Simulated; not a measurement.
Single-point calculation, with input and output: BeTe

BeTe (2 atoms in the cell), computed with DFT, PBE, plane waves, PAW, no spin polarisation.

The structure derives from an entry of the Crystallography Open Database. Figures and captions count atoms from 1; the log counts them from 0 in places.

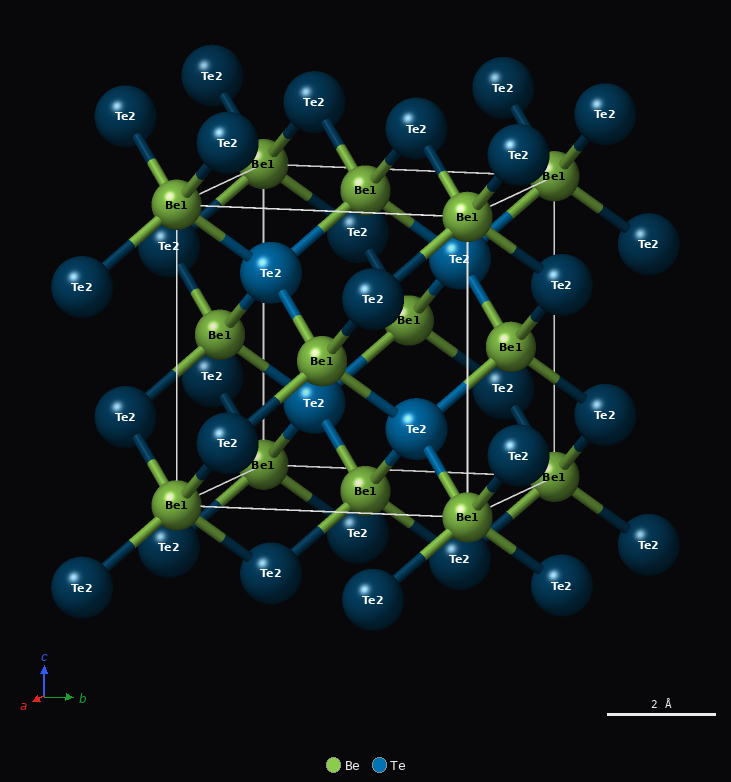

*The structure (ball-and-stick view of the cell 4 times as large as that of the calculation, set on its symmetry axes, seen slightly off an axis; neighbours outside the cell are drawn fainter; atoms are numbered from 1 in the order of the input). An atom can appear more than once, as a periodic image.*

**Results in brief**

| quantity | value |
| --- | --- |
| outcome | converged |
| space group (tolerance 0.01 Å) | F-43m (216) |
| electrons treated | 18 |
| free energy | −7073.4453 eV |
| Fermi energy | 8.191 eV |
| gap on the k-point mesh | 2.03 eV |
| pressure | −0.03 GPa |
| largest force (length of the vector) | under 0.001 eV/Å |
| hardware | 4 threads of Arm Neoverse V2, 24 GiB of memory available, shared host |
| wall time | 1.1 s (CPU time 4 s) |
| peak memory | 0.35 GiB |

Settings chosen away from the usual ones: basis.ecutrho_ratio = 6.

**Input**
```yaml
crystal:
  lattice:
    - [0.0, 2.8324841938, 2.8324841938]
    - [2.8324841938, 0.0, 2.8324841938]
    - [2.8324841938, 2.8324841938, 0.0]
  atoms:
    - { symbol: Be, position: [0.0, 0.0, 0.0] }
    - { symbol: Te, position: [0.75, 0.75, 0.75] }
basis:
  ecutwfc: 420
  ecutrho_ratio: 6
kpoints:
  mp_grid: { grid: [10, 10, 10] }
hamiltonian:
  xc: pbe
scf:
  occupations: { method: gaussian, width: 0.05 }
output:
  forces: true
  stress: true
  write_density: true
  write_potential: true
  elf: true
  volumetric_format: npy
```

Launch command:
```bash
dft run input.yaml --threads 4 --pin off --max-ram 7168MiB --backend cpu --events-out ev --progress --plain --runs-dir out
```

**What the program printed**
```
Engine: dft, aarch64-unknown-linux-gnu
Pseudopotentials: kind: paw
Pseudopotential: Be, paw, valence charge 2, recommended cutoff 420 eV (normal), Be.paw
Pseudopotential: Te, paw, valence charge 16, recommended cutoff 420 eV (normal), Te.paw
Functional definition: PBE
  parameter kappa = 0.804
  parameter beta = 0.06672455060314922
  exchange = pbe_x(kappa = kappa, mu = beta*pi^2/3)
  correlation = pbe_c(beta = beta)
Crystal: 2 atoms, lattice volume = 45.450 Å³
Basis set: ecut = 420 eV, 893 PW (Γ), exchange–correlation on 72×72×72 points (8 copies of the dense FFT grid, shifted against one another)
Bands: 13, of which v1, the nominal top of the filled ones, is band 9 counted from 1 (8 counted from 0)
Symmetry: 24 space group operations
Space group: F-43m (ITA 216), of the structure as read, at distance tolerance 3.6e-5 Å
k-points: 47 of 1000 (time reversal used)
Non-local potential: Be, projectors of the file, l = 0: 2, l = 1: 2, l = 2: 1
Non-local potential: Te, projectors of the file, l = 0: 2, l = 1: 2, l = 2: 2, l = 3: 2
PAW form: soft (Blöchl's): semilocal exchange-correlation on the pseudo side does not see the compensation charge
PAW one-centre angular grid: Be, 110 points (default); XC on 64 Gauss nodes
PAW one-centre angular grid: Te, 590 points (default); XC on 64 Gauss nodes
Initial density: superposition of atomic densities (neutral atoms: chi_scale 0, normalization atom), corrected by the library's trained network
Initial wavefunctions: pseudopotential atomic-orbital guess
Functional: x = pbe(κ = 0.804, μ = 0.2195149727645171), c = pbe(β = 0.06672455060314922)
SCF iter   1: F=—  HF=-7073.445525 eV  |F-HF|=—  |Δ(HF+E_count)|=         —  Δρ=5.81e-4  dr2=2.03e-4  ethr=1.77e-3  ⟨swp⟩=6.8  Hψ=3889  notcnv=0
preconditioner: auto → none  [insulator: Δε(μ)=2.031 eV  Ē_g=10.209 eV  σ=0.050 eV  W_gap=1.00  n_scr=14 (ndim 8)  ℏωp=15.6 eV  f_vac=0.011  D(μ)=0.00/eV (n_scr^D=0)  ε∞_Penn≈3.3]
SCF iter   2: F=—  HF=-7073.445357 eV  |F-HF|=—  |Δ(HF+E_count)|=   1.67e-4  Δρ=4.19e-4  dr2=1.29e-4  ethr=1.13e-6  ⟨swp⟩=2.3  Hψ=1519  notcnv=0
SCF iter   3: F=—  HF=-7073.445321 eV  |F-HF|=—  |Δ(HF+E_count)|=   3.61e-5  Δρ=2.24e-4  dr2=2.21e-5  ethr=7.17e-7  ⟨swp⟩=2.1  Hψ=787  notcnv=0
SCF iter   4: F=—  HF=-7073.445344 eV  |F-HF|=—  |Δ(HF+E_count)|=   2.24e-5  Δρ=1.20e-4  dr2=1.24e-5  ethr=1.23e-7  ⟨swp⟩=2.0  Hψ=1034  notcnv=0
SCF iter   5: F=—  HF=-7073.445342 eV  |F-HF|=—  |Δ(HF+E_count)|=   2.16e-6  Δρ=7.53e-5  dr2=5.04e-6  ethr=6.90e-8  ⟨swp⟩=1.0  Hψ=611  notcnv=0
SCF iter   6: F=—  HF=-7073.445340 eV  |F-HF|=—  |Δ(HF+E_count)|=   1.63e-6  Δρ=2.88e-5  dr2=7.46e-7  ethr=2.80e-8  ⟨swp⟩=2.0  Hψ=792  notcnv=0
SCF iter   7: F=-7073.445340 eV  HF=-7073.445340 eV  |F-HF|=6.18e-8  |Δ(HF+E_count)|=   2.63e-7  Δρ=8.95e-6  dr2=7.08e-8  ethr=5.56e-10  ⟨swp⟩=7.4  Hψ=3966  notcnv=0
SCF 1 converged in 7 iterations: F = -7073.445340 eV  dr2 = 7.08e-8
  greatest PAW one-centre occupation: 0.998 electrons in one spin orbital (limit 2), on the Te atom at site 1 (counted from 0), in its partial waves of l = 2
SCF converged after 7 iterations
Free energy (F): -7073.445340 eV
Harris-Foulkes:  -7073.445340 eV  (|F-HF|=6.18e-8)
Internal energy: -7073.445340 eV  (E = F + TS)
E sigma→0 (E₀):  -7073.445340 eV
Fermi energy:    8.190977 eV
--- Per-component energies (eV) ---
  E_band       = -271.354492
  E_kinetic    = 199.383650
  E_local      = -1384.117347  (includes V_loc(G=0)·N_el)
  E_nonlocal   = -305.161401
  E_hartree    = 862.652554
  E_xc         = -143.182345
  E_vxc        = -123.893775  (∫ρ·V_xc dr)
  E_paw        = -4722.751560  (= ΣΔE_a)
  E_vpaw       = -382.860333  (= ΣTr[D̂ρ^β])
  E_aug_tail   = 0.000033  (compensation charges beyond the density's cutoff)
  E_ewald      = -1580.268923
  E_smearing   = -0.000000  (= −TS)
  E_closure    = 0.000000  (closes the sum)
  Σ components = -7073.445340   (vs F -7073.445340, Δ=0.00e0)
--- Forces (eV/Å), atoms counted from 1 ---
  atom   1  Be    -0.00000000     0.00000000    -0.00000000
  atom   2  Te    -0.00000000     0.00000000    -0.00000000
  max |Σ_I F_I| component: 3.35e-16 eV/Å
--- Stress (GPa, compression-positive) ---
       -0.034884      -0.000000       0.000000
       -0.000000      -0.034884       0.000000
       -0.000000       0.000000      -0.034884
  P = ⅓ Tr σ = -0.0349 GPa (-0.349 kbar)
--- Band table (eV; the first three rows and the last of 47) ---
  k-point 0: bands = ["-29.0196", "-29.0196", "-29.0196", "-29.0077", "-29.0077", "-5.0074", "7.1760", "7.1760", "7.1760", "10.8183", "10.8183", "10.8183", "10.8736"]
  k-point 1: bands = ["-29.0194", "-29.0193", "-29.0193", "-29.0077", "-29.0077", "-4.9149", "6.2676", "7.0234", "7.0234", "10.7357", "11.0449", "11.0449", "11.8041"]
  k-point 2: bands = ["-29.0189", "-29.0186", "-29.0186", "-29.0076", "-29.0076", "-4.6510", "4.6889", "6.6935", "6.6935", "10.5563", "11.4986", "11.4986", "13.3930"]
  k-point 46: bands = ["-29.0184", "-29.0161", "-29.0136", "-29.0085", "-29.0062", "-3.2084", "2.5925", "3.7062", "4.1046", "11.5412", "12.0415", "13.7186", "14.0950"]
```

**File rho_z.tsv**
```
# z_ang	rho[e/angstrom^3]
# format = dft-planar-average/11
# lattice	0.000000000	2.832484194	2.832484194
# lattice	2.832484194	0.000000000	2.832484194
# lattice	2.832484194	2.832484194	0.000000000
# sites	2
# site	4	0.000000000	0.000000000	0.000000000
# site	52	4.248726291	4.248726291	4.248726291
0.000000	2.472059e-1
0.111270	2.120945e-1
0.222541	1.832598e-1
0.333811	1.587537e-1
0.445082	1.385303e-1
0.556352	1.222360e-1
0.667623	1.094216e-1
0.778893	9.977061e-2
0.890164	9.303095e-2
1.001434	8.906491e-2
1.112705	8.780903e-2
1.223975	8.923198e-2
1.335246	9.337351e-2
1.446516	1.003678e-1
1.557787	1.103800e-1
1.669057	1.236981e-1
1.780328	1.406115e-1
1.891598	1.613743e-1
2.002869	1.885568e-1
2.114139	2.300093e-1
2.225410	2.968889e-1
2.336680	3.974146e-1
2.447951	5.314951e-1
2.559221	6.886346e-1
2.670492	8.496457e-1
2.781762	9.910625e-1
2.893033	1.090333e0
3.004303	1.131078e0
3.115574	1.107105e0
3.226844	1.023780e0
3.338115	8.965964e-1
3.449385	7.471492e-1
3.560656	5.979763e-1
3.671926	4.676214e-1
3.783197	3.665163e-1
3.894467	2.953941e-1
```

**File v_z.tsv**
```
# z_ang	v_es[eV]	v_tot[eV]
# format = dft-planar-average/11
# xc	pbe
# density_cutoff_ev	2520
# datasets	Be=:simpson_from_first_knot:soft	Te=:simpson_from_first_knot:soft
# lattice	0.000000000	2.832484194	2.832484194
# lattice	2.832484194	0.000000000	2.832484194
# lattice	2.832484194	2.832484194	0.000000000
# sites	2
# site	4	0.000000000	0.000000000	0.000000000
# site	52	4.248726291	4.248726291	4.248726291
0.000000	1.256252e0	-8.739696e0
0.111270	2.185049e0	-7.416412e0
0.222541	3.350873e0	-5.809827e0
0.333811	4.551538e0	-4.144210e0
0.445082	5.669575e0	-2.563501e0
0.556352	6.702807e0	-1.123672e0
0.667623	7.653016e0	1.394783e-1
0.778893	8.466671e0	1.211200e0
0.890164	9.092016e0	2.065040e0
1.001434	9.528670e0	2.672155e0
1.112705	9.825271e0	3.074404e0
1.223975	9.998047e0	3.294690e0
1.335246	1.003757e1	3.315845e0
1.446516	9.937239e0	3.128489e0
1.557787	9.682614e0	2.716335e0
1.669057	9.220610e0	2.030548e0
1.780328	8.509067e0	1.043066e0
1.891598	7.623863e0	-1.624134e-1
2.002869	6.735296e0	-1.410648e0
2.114139	6.021941e0	-2.523804e0
2.225410	5.604580e0	-3.383856e0
2.336680	5.529334e0	-3.926401e0
2.447951	5.771666e0	-4.143045e0
2.559221	6.248143e0	-4.087348e0
2.670492	6.824275e0	-3.873964e0
2.781762	7.334591e0	-3.659497e0
2.893033	7.611635e0	-3.606996e0
3.004303	7.534888e0	-3.839117e0
3.115574	7.033549e0	-4.424286e0
3.226844	6.096414e0	-5.362582e0
3.338115	4.838057e0	-6.551621e0
3.449385	3.471407e0	-7.804114e0
3.560656	2.221452e0	-8.899337e0
3.671926	1.271574e0	-9.645893e0
3.783197	7.543119e-1	-9.903105e0
3.894467	7.478944e-1	-9.597730e0
```

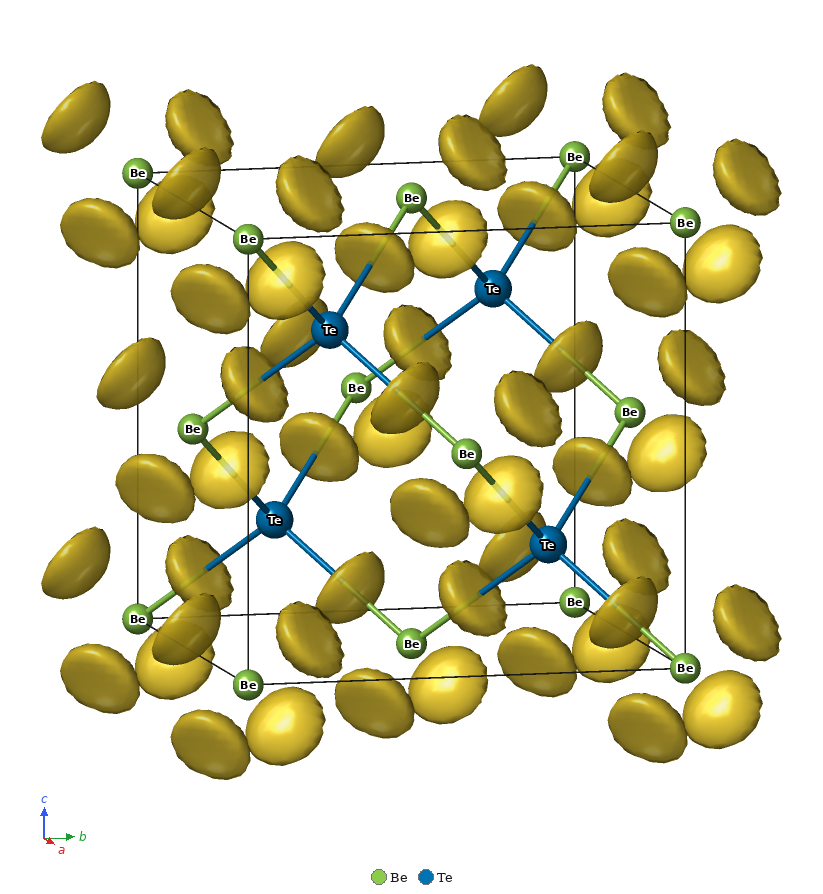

*Isosurface of the electron localisation function at 0.8 (yellow), seen slightly off an axis. Core shells and regions of very low density are left out. Sticks mark near contacts. The outline is the cell set on symmetry axes.*

Profiles from the grid: Be–Te (2.45 Å): the ELF peaks at about 0.90 between the atoms, as expected for localised, shared-pair bonding. In a PAW calculation such maps are meaningful between the atoms, not at the nuclei.

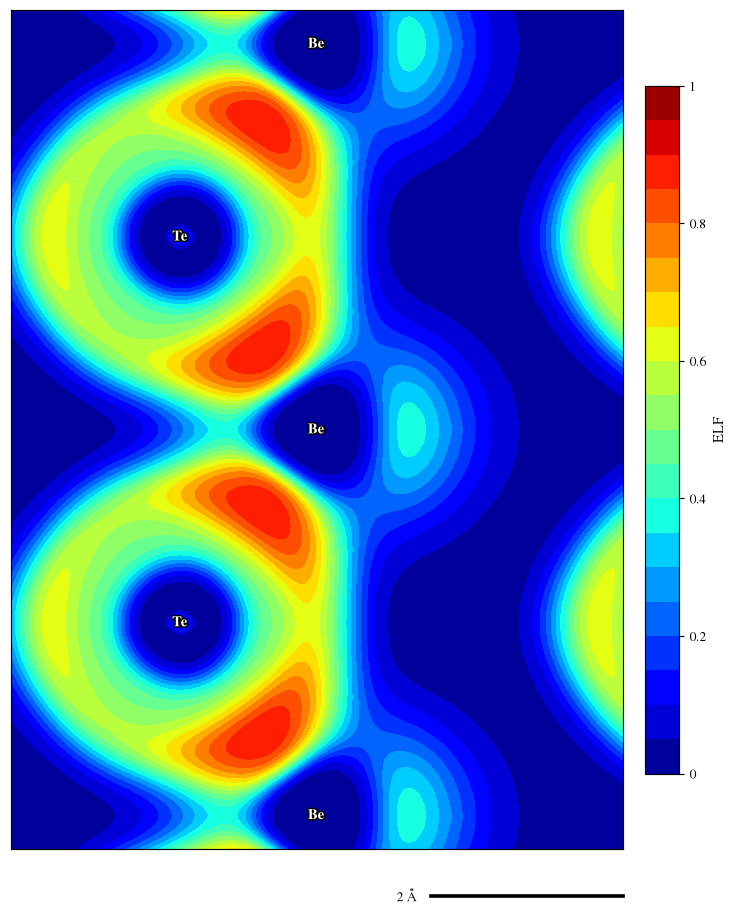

*ELF on the (101) plane of the conventional cell.*

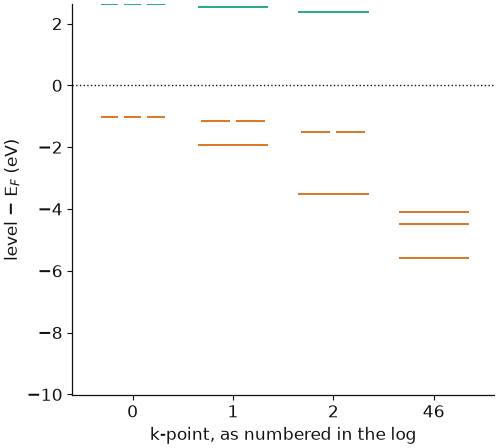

*Kohn–Sham levels near the Fermi level (dotted) at the few k-points that the log prints; levels within 0.02 eV of each other stand side by side.*

Among these points the highest filled and lowest empty levels are 3.38 eV apart; the gap on the full mesh, 2.03 eV, has an edge at a point that isn't printed.
